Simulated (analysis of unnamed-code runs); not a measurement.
# Gap states of Re_Se(2) in a monolayer of ReSe₂

Re on a Se site (Re_Se(2)) in a single layer of ReSe₂, cut from the P1̄ crystal, in a cell of 48 atoms before the defect (PBE). Dots mark filled levels, one electron each. The number in brackets tells inequivalent sites apart, in the order of the run's input.

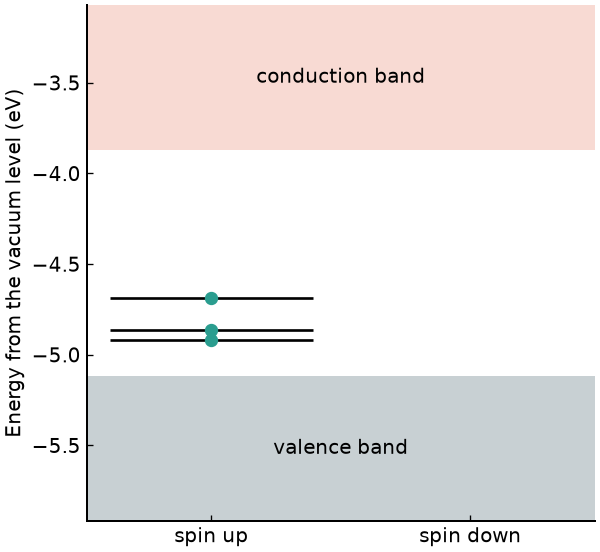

The host's gap runs from 5.12 to 3.87 eV below the vacuum, so it is 1.25 eV wide. Gaps by PBE fall short of measured ones as a rule, and spin–orbit coupling, left out here, shifts the band edges too. More than 0.15 eV from its edges the defect has three filled levels, 0.20 eV (spin up), 0.25 eV (spin up) and 0.43 eV (spin up) above the valence edge, and no empty one. With a total moment of 3 μB the two spins have different levels. The neutral defect costs 5.33 eV under Re-rich and 7.12 eV under Se-rich conditions. Two more levels (one filled and one empty) lie closer to the band edges and are left out, since in such a cell they can't be told from the host's. The layer was cut from the bulk crystal; whether it can stand alone isn't tested. These are one-particle levels of the neutral defect at the zone centre; they show where charge could go, not at which Fermi level the charge changes.

Values given without a source come from calculations.

Measured cost of this study's runs, whether or not they are used above (cutoff 420 eV), all on 1 × NVIDIA GB200 (shared by up to 2 runs) with 32 threads of Arm Neoverse V2, shared host:

| run | level | formula | atoms | k-mesh | runs | wall time |
| --- | --- | --- | --- | --- | --- | --- |
| cell relaxation | PBE | ReSe2 | 12 | 6×6×1 | 1 | 11 s |
| SCF | PBE | ReSe2 | 48 | 2×2×1 | 1 | 2.2 s |
| relaxation of atoms | PBE | ReSe2 | 48 | 2×2×1 | 1 | 7 s |
| SCF and bands | PBE | ReSe2 | 12 | 4×4×1 | 1 | 6.2 s |
| relaxation of atoms | PBE, spin-polarised | Re17Se31 | 48 | 2×2×1 | 2 | 20 to 33 s each |
| SCF and DOS | PBE, spin-polarised | Re17Se31 | 48 | 2×2×1 | 1 | 33 s |
| SCF | PBE, spin-polarised | Re17Se31 | 48 | 2×2×1 | 1 | 30 s |
